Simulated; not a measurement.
Molecular dynamics, with input and output: CH$_{3}$Cl$_{2}$GaO (part 1 of 2)

The run: molecular dynamics of CH$_{3}$Cl$_{2}$GaO, SMILES C[O][Ga]([Cl])[Cl]. Method and program: RKS PBE/6-31G*.

The geometry comes from this level: PBE0-D4/def2-TZVP.

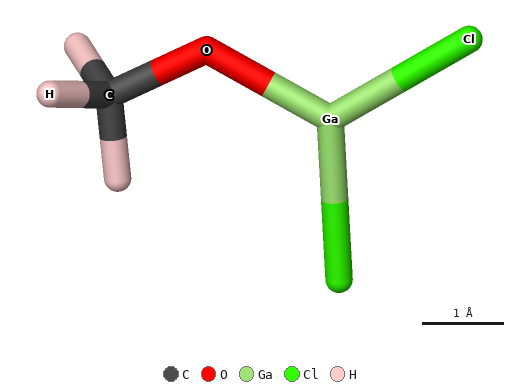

Fig. 1: The input geometry (stick view, seen at a tilt). Sticks mark near contacts.

**Input file**
```yaml
crystal:
  periodic: [false, false, false]
  atoms:
    - {symbol: C, position_ang: [-0.401092, -0.567243, 1.115795]}
    - {symbol: O, position_ang: [0.261091, 0.552271, 0.565265]}
    - {symbol: Ga, position_ang: [0.519808, 0.776460, -1.158703]}
    - {symbol: Cl, position_ang: [-0.169449, -0.676076, -2.546650]}
    - {symbol: Cl, position_ang: [1.525889, 2.510304, -1.817027]}
    - {symbol: H, position_ang: [0.270089, -1.073129, 1.815742]}
    - {symbol: H, position_ang: [-1.284715, -0.229713, 1.665144]}
    - {symbol: H, position_ang: [-0.721631, -1.292864, 0.360435]}
basis:
  gaussian: {orbitals: "6-31G*"}
hamiltonian: {xc: {name: PBE}}
md: {timestep: 0.5 fs, n_steps: 30, ensemble: nvt_nose_hoover, temperature: 300, initial_velocities: maxwell_boltzmann, seed: 242}
```

Launched with:
```bash
dft run in.yaml --threads 4 --pin off --events-out ev --progress --plain --max-ram 10444MiB
```

**Output**
```
Functional definition: PBE
  name "PBE"
  cite "Perdew, Burke & Ernzerhof, Phys. Rev. Lett. 77, 3865 (1996) doi:10.1103/PhysRevLett.77.3865"
  parent pbe
  parameter kappa = 0.804
  parameter beta = 0.06672455060314922
  exchange = pbe_x(kappa = kappa, mu = beta*pi^2/3)
  correlation = pbe_c(beta = beta)
1280 factors; their error is unknown
mean field evaluation 1: about -80521.6539 eV, gradient 6.4e1 eV
mean field evaluation 2: about -80430.9785 eV, gradient 1.9e2 eV
mean field evaluation 4: about -80528.9009 eV, gradient 1.7e1 eV
mean field evaluation 8: about -80529.3933 eV, gradient 1.6e-1 eV
mean field evaluation 16: about -80529.3493 eV, gradient 1.2e-3 eV
mean field -80529.34934246 eV, -2959.3990035820 hartree, gradient 1.9e-5 eV, S^2 0.000000; 0 other end points of the search recorded, 0 dependent functions left out
the calculation of the forces begins
reference -80529.34938678 eV, -2959.3990052107 hartree; 41, 41 occupied and 68, 68 virtual orbitals, 1280 factors
md step     0: t =     0.00 fs  T =   300.0 K  F+E_penalty+E_count = -80529.34934246 eV  E_kin = 0.232668 eV  conserved = -80529.11667446 eV  (28 SCF iters)
these checks for a lower state are left out or cut short: starts, cluster_reference, orbital_swaps, neighbouring_geometries, increment
1280 factors; their error is unknown
mean field -80529.34925724 eV, -2959.3990004502 hartree, gradient 1.9e-5 eV, S^2 0.000000; 0 other end points of the search recorded, 0 dependent functions left out
the calculation of the forces begins
reference -80529.34930155 eV, -2959.3990020784 hartree; 41, 41 occupied and 68, 68 virtual orbitals, 1280 factors
md step     1: t =     0.50 fs  T =   299.9 K  F+E_penalty+E_count = -80529.34925724 eV  E_kin = 0.232620 eV  conserved = -80529.11663765 eV  (30 SCF iters)
[... from here on the SCF iterations and repeated set-up lines of each step are left out, up to the last step ...]
md step     2: t =     1.00 fs  T =   286.3 K  F+E_penalty+E_count = -80529.33852380 eV  E_kin = 0.222067 eV  conserved = -80529.11645708 eV  (30 SCF iters)
md step     3: t =     1.50 fs  T =   262.4 K  F+E_penalty+E_count = -80529.31974639 eV  E_kin = 0.203540 eV  conserved = -80529.11620699 eV  (30 SCF iters)
md step     4: t =     2.00 fs  T =   233.1 K  F+E_penalty+E_count = -80529.29671174 eV  E_kin = 0.180758 eV  conserved = -80529.11595623 eV  (30 SCF iters)
md step     5: t =     2.50 fs  T =   203.2 K  F+E_penalty+E_count = -80529.27331525 eV  E_kin = 0.157570 eV  conserved = -80529.11575123 eV  (30 SCF iters)
md step     6: t =     3.00 fs  T =   176.9 K  F+E_penalty+E_count = -80529.25280854 eV  E_kin = 0.137207 eV  conserved = -80529.11561223 eV  (32 SCF iters)
md step     7: t =     3.50 fs  T =   157.2 K  F+E_penalty+E_count = -80529.23741303 eV  E_kin = 0.121885 eV  conserved = -80529.11554682 eV  (31 SCF iters)
md step     8: t =     4.00 fs  T =   145.3 K  F+E_penalty+E_count = -80529.22817859 eV  E_kin = 0.112652 eV  conserved = -80529.11555435 eV  (31 SCF iters)
md step     9: t =     4.50 fs  T =   141.1 K  F+E_penalty+E_count = -80529.22498421 eV  E_kin = 0.109394 eV  conserved = -80529.11563020 eV  (31 SCF iters)
md step    10: t =     5.00 fs  T =   143.0 K  F+E_penalty+E_count = -80529.22662607 eV  E_kin = 0.110917 eV  conserved = -80529.11576365 eV  (31 SCF iters)
md step    11: t =     5.50 fs  T =   148.5 K  F+E_penalty+E_count = -80529.23102632 eV  E_kin = 0.115169 eV  conserved = -80529.11592953 eV  (30 SCF iters)
md step    12: t =     6.00 fs  T =   154.3 K  F+E_penalty+E_count = -80529.23565424 eV  E_kin = 0.119662 eV  conserved = -80529.11608615 eV  (30 SCF iters)
md step    13: t =     6.50 fs  T =   157.5 K  F+E_penalty+E_count = -80529.23820520 eV  E_kin = 0.122146 eV  conserved = -80529.11617814 eV  (30 SCF iters)
md step    14: t =     7.00 fs  T =   156.6 K  F+E_penalty+E_count = -80529.23746154 eV  E_kin = 0.121456 eV  conserved = -80529.11615268 eV  (30 SCF iters)
md step    15: t =     7.50 fs  T =   152.4 K  F+E_penalty+E_count = -80529.23404933 eV  E_kin = 0.118233 eV  conserved = -80529.11599455 eV  (30 SCF iters)
md step    16: t =     8.00 fs  T =   148.4 K  F+E_penalty+E_count = -80529.23060372 eV  E_kin = 0.115061 eV  conserved = -80529.11575377 eV  (30 SCF iters)
md step    17: t =     8.50 fs  T =   149.1 K  F+E_penalty+E_count = -80529.23093926 eV  E_kin = 0.115641 eV  conserved = -80529.11554405 eV  (30 SCF iters)
md step    18: t =     9.00 fs  T =   158.7 K  F+E_penalty+E_count = -80529.23830224 eV  E_kin = 0.123099 eV  conserved = -80529.11548911 eV  (29 SCF iters)
md step    19: t =     9.50 fs  T =   178.2 K  F+E_penalty+E_count = -80529.25351902 eV  E_kin = 0.138207 eV  conserved = -80529.11564366 eV  (30 SCF iters)
md step    20: t =    10.00 fs  T =   204.5 K  F+E_penalty+E_count = -80529.27419350 eV  E_kin = 0.158630 eV  conserved = -80529.11595118 eV  (31 SCF iters)
md step    21: t =    10.50 fs  T =   231.7 K  F+E_penalty+E_count = -80529.29555314 eV  E_kin = 0.179728 eV  conserved = -80529.11627952 eV  (30 SCF iters)
md step    22: t =    11.00 fs  T =   253.3 K  F+E_penalty+E_count = -80529.31243487 eV  E_kin = 0.196463 eV  conserved = -80529.11650204 eV  (30 SCF iters)
md step    23: t =    11.50 fs  T =   264.7 K  F+E_penalty+E_count = -80529.32122193 eV  E_kin = 0.205274 eV  conserved = -80529.11656039 eV  (30 SCF iters)
md step    24: t =    12.00 fs  T =   264.4 K  F+E_penalty+E_count = -80529.32079470 eV  E_kin = 0.205021 eV  conserved = -80529.11647132 eV  (30 SCF iters)
md step    25: t =    12.50 fs  T =   253.8 K  F+E_penalty+E_count = -80529.31235052 eV  E_kin = 0.196841 eV  conserved = -80529.11629306 eV  (30 SCF iters)
md step    26: t =    13.00 fs  T =   236.4 K  F+E_penalty+E_count = -80529.29855664 eV  E_kin = 0.183335 eV  conserved = -80529.11608666 eV  (30 SCF iters)
md step    27: t =    13.50 fs  T =   216.2 K  F+E_penalty+E_count = -80529.28260854 eV  E_kin = 0.167656 eV  conserved = -80529.11589523 eV  (30 SCF iters)
md step    28: t =    14.00 fs  T =   197.0 K  F+E_penalty+E_count = -80529.26752501 eV  E_kin = 0.152798 eV  conserved = -80529.11574306 eV  (30 SCF iters)
md step    29: t =    14.50 fs  T =   182.0 K  F+E_penalty+E_count = -80529.25572262 eV  E_kin = 0.141164 eV  conserved = -80529.11564438 eV  (30 SCF iters)
these checks for a lower state are left out or cut short: starts, cluster_reference, orbital_swaps, neighbouring_geometries, increment
1280 factors; their error is unknown
mean field -80529.24876202 eV, -2959.3953073189 hartree, gradient 2.3e-5 eV, S^2 0.000000; 0 other end points of the search recorded, 0 dependent functions left out
the calculation of the forces begins
reference -80529.24880627 eV, -2959.3953089450 hartree; 41, 41 occupied and 68, 68 virtual orbitals, 1280 factors
1280 factors; their error is unknown
mean field evaluation 256: about -80528.7720 eV, gradient 1.7e1 eV
mean field -80529.24876202 eV, -2959.3953073189 hartree, gradient 2.3e-5 eV, S^2 0.000000; 1 other end points of the search recorded, 0 dependent functions left out
the calculation of the forces begins
reference -80529.24880627 eV, -2959.3953089450 hartree; 41, 41 occupied and 68, 68 virtual orbitals, 1280 factors
md step    30: t =    15.00 fs  T =   173.2 K  F+E_penalty+E_count = -80529.24876202 eV  E_kin = 0.134306 eV  conserved = -80529.11560958 eV  (29 SCF iters)
```

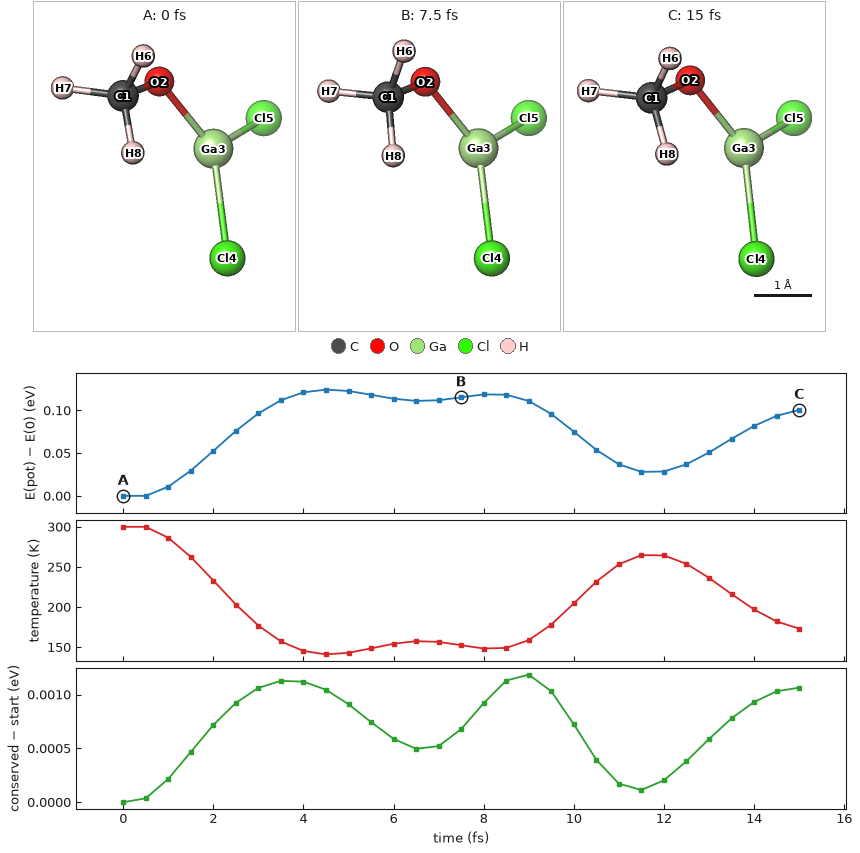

Fig. 2: Frames of the molecular dynamics (ball-and-stick, seen at a tilt) above the curves, on which the letters mark them. The trajectory kept here has 31 frames over 15 fs. The temperature starts at 300 K, ranges from 141 to 300 K and averages 204 K over the second half. The potential energy ends 0.101 eV above its first value. The conserved quantity stays within 0.0012 eV. After an unweighted best fit of the last frame on the first, the root-mean-square displacement is 0.07 Å, and H8 has moved furthest (0.12 Å).

```
Total energy: -80529.24880627 eV, -2959.3953089450 hartree
Atom 0 at    -0.448983    -0.571206     1.094344 Å, force    -0.593801    -0.283223     0.306478 eV/Å
Atom 1 at     0.276918     0.554422     0.575119 Å, force    -0.061909    -0.324017     0.837277 eV/Å
Atom 2 at     0.533569     0.753573    -1.144695 Å, force     0.406039     0.794517    -0.876787 eV/Å
Atom 3 at    -0.189033    -0.684663    -2.546907 Å, force    -0.061033    -0.197925    -0.231824 eV/Å
Atom 4 at     1.531248     2.565762    -1.839601 Å, force    -0.241384    -0.500050     0.177953 eV/Å
Atom 5 at     0.187293    -1.121288     1.821113 Å, force    -0.089607     0.488265     0.208049 eV/Å
Atom 6 at    -1.382459    -0.140731     1.614924 Å, force     0.971964    -0.909844    -0.674993 eV/Å
Atom 7 at    -0.673227    -1.385944     0.338464 Å, force    -0.330269     0.932276     0.253847 eV/Å
Dipole moment:    -0.179568    -0.325970     0.290933 e Å
```

**Trajectory as extended XYZ (Å, eV, eV/Å), 31 frames, from step=0 to step=30**
```
8
Properties=species:S:1:pos:R:3:forces:R:3 step=0 time_fs=0.0 energy=-80529.34934 temperature=300.0
C    -0.4011   -0.5672    1.1158   -0.1318  -0.2380  -0.0089
O     0.2611    0.5523    0.5653    0.2455   0.5109   0.4787
Ga    0.5198    0.7765   -1.1587    0.0039  -0.0158  -0.1708
Cl   -0.1694   -0.6761   -2.5467   -0.1561  -0.3359  -0.3553
Cl    1.5259    2.5103   -1.8170    0.2245   0.3865  -0.1483
H     0.2701   -1.0731    1.8157    0.2376  -0.1679   0.2460
H    -1.2847   -0.2297    1.6651   -0.3031   0.1244   0.1951
H    -0.7216   -1.2929    0.3604   -0.1205  -0.2642  -0.2364
8
Properties=species:S:1:pos:R:3:forces:R:3 step=1 time_fs=0.5 energy=-80529.34926 temperature=299.9
C    -0.3997   -0.5689    1.1143   -0.7182   0.0149   0.0399
O     0.2616    0.5524    0.5633    0.2191   0.4507   0.5621
Ga    0.5201    0.7755   -1.1578    0.0385   0.0323  -0.2611
Cl   -0.1700   -0.6761   -2.5463   -0.1563  -0.3354  -0.3569
Cl    1.5260    2.5121   -1.8178    0.2029   0.3491  -0.1348
H     0.2652   -1.0612    1.8231    0.3099  -0.2940   0.2715
H    -1.2985   -0.2247    1.6657    0.0869  -0.0059  -0.0224
H    -0.7365   -1.2896    0.3542    0.0172  -0.2117  -0.0983
8
Properties=species:S:1:pos:R:3:forces:R:3 step=2 time_fs=1.0 energy=-80529.33852 temperature=286.3
C    -0.3985   -0.5706    1.1128   -1.2361   0.2264   0.0730
O     0.2621    0.5525    0.5614    0.1892   0.3856   0.6473
Ga    0.5204    0.7745   -1.1569    0.0726   0.0800  -0.3517
Cl   -0.1705   -0.6761   -2.5460   -0.1563  -0.3344  -0.3579
Cl    1.5262    2.5140   -1.8185    0.1814   0.3117  -0.1213
H     0.2610   -1.0501    1.8310    0.3526  -0.3962   0.2719
H    -1.3121   -0.2197    1.6661    0.4370  -0.1236  -0.2112
H    -0.7514   -1.2869    0.3478    0.1595  -0.1495   0.0500
8
Properties=species:S:1:pos:R:3:forces:R:3 step=3 time_fs=1.5 energy=-80529.31975 temperature=262.4
C    -0.3976   -0.5723    1.1113   -1.6567   0.3920   0.1019
O     0.2627    0.5528    0.5597    0.1569   0.3176   0.7326
Ga    0.5208    0.7736   -1.1561    0.1061   0.1269  -0.4416
Cl   -0.1710   -0.6761   -2.5457   -0.1560  -0.3331  -0.3586
Cl    1.5264    2.5158   -1.8192    0.1602   0.2744  -0.1079
H     0.2576   -1.0398    1.8397    0.3599  -0.4696   0.2393
H    -1.3247   -0.2149    1.6661    0.7291  -0.2213  -0.3618
H    -0.7658   -1.2845    0.3415    0.3006  -0.0869   0.1962
8
Properties=species:S:1:pos:R:3:forces:R:3 step=4 time_fs=2.0 energy=-80529.29671 temperature=233.1
C    -0.3970   -0.5738    1.1098   -1.9655   0.5133   0.1390
O     0.2633    0.5530    0.5580    0.1232   0.2488   0.8161
Ga    0.5211    0.7726   -1.1552    0.1387   0.1730  -0.5298
Cl   -0.1716   -0.6761   -2.5455   -0.1556  -0.3315  -0.3589
Cl    1.5266    2.5177   -1.8200    0.1393   0.2374  -0.0945
H     0.2551   -1.0307    1.8489    0.3308  -0.5131   0.1702
H    -1.3355   -0.2107    1.6651    0.9549  -0.2955  -0.4711
H    -0.7796   -1.2823    0.3357    0.4342  -0.0324   0.3290
8
Properties=species:S:1:pos:R:3:forces:R:3 step=5 time_fs=2.5 energy=-80529.27331 temperature=203.2
C    -0.3968   -0.5753    1.1084   -2.1597   0.5956   0.1931
O     0.2639    0.5534    0.5565    0.0892   0.1811   0.8962
Ga    0.5214    0.7717   -1.1544    0.1704   0.2180  -0.6151
Cl   -0.1721   -0.6762   -2.5452   -0.1549  -0.3298  -0.3590
Cl    1.5268    2.5196   -1.8208    0.1188   0.2007  -0.0814
H     0.2534   -1.0228    1.8585    0.2686  -0.5289   0.0662
H    -1.3440   -0.2072    1.6631    1.1126  -0.3448  -0.5395
H    -0.7923   -1.2802    0.3306    0.5550   0.0080   0.4394
8
Properties=species:S:1:pos:R:3:forces:R:3 step=6 time_fs=3.0 energy=-80529.25281 temperature=176.9
C    -0.3970   -0.5766    1.1070   -2.2439   0.6465   0.2664
O     0.2646    0.5537    0.5551    0.0560   0.1162   0.9713
Ga    0.5218    0.7708   -1.1536    0.2009   0.2618  -0.6966
Cl   -0.1727   -0.6763   -2.5450   -0.1541  -0.3279  -0.3588
Cl    1.5270    2.5215   -1.8215    0.0987   0.1646  -0.0685
H     0.2524   -1.0162    1.8683    0.1810  -0.5218  -0.0658
H    -1.3498   -0.2046    1.6598    1.2030  -0.3692  -0.5686
H    -0.8036   -1.2781    0.3266    0.6584   0.0298   0.5207
8
Properties=species:S:1:pos:R:3:forces:R:3 step=7 time_fs=3.5 energy=-80529.23741 temperature=157.2
C    -0.3976   -0.5778    1.1056   -2.2268   0.6739   0.3552
O     0.2652    0.5540    0.5538    0.0244   0.0555   1.0400
Ga    0.5221    0.7698   -1.1528    0.2302   0.3041  -0.7733
Cl   -0.1732   -0.6764   -2.5448   -0.1531  -0.3259  -0.3585
Cl    1.5272    2.5234   -1.8223    0.0791   0.1290  -0.0559
H     0.2518   -1.0109    1.8779    0.0779  -0.4984  -0.2156
H    -1.3528   -0.2028    1.6551    1.2272  -0.3688  -0.5605
H    -0.8134   -1.2759    0.3238    0.7411   0.0306   0.5687
8
Properties=species:S:1:pos:R:3:forces:R:3 step=8 time_fs=4.0 energy=-80529.22818 temperature=145.3
C    -0.3987   -0.5789    1.1043   -2.1179   0.6845   0.4509
O     0.2658    0.5544    0.5527   -0.0049   0.0001   1.1014
Ga    0.5225    0.7689   -1.1520    0.2581   0.3448  -0.8445
Cl   -0.1738   -0.6765   -2.5447   -0.1520  -0.3238  -0.3581
Cl    1.5274    2.5254   -1.8231    0.0601   0.0940  -0.0437
H     0.2513   -1.0067    1.8870   -0.0301  -0.4653  -0.3707
H    -1.3529   -0.2019    1.6490    1.1860  -0.3436  -0.5164
H    -0.8215   -1.2736    0.3225    0.8007   0.0093   0.5811
```

Time and hardware: a run of the calculation behind this (8 atoms in its input) took 35 s of wall time on 4 threads of Intel Xeon Platinum 8259CL. The host was shared with other jobs. The program was a development build.
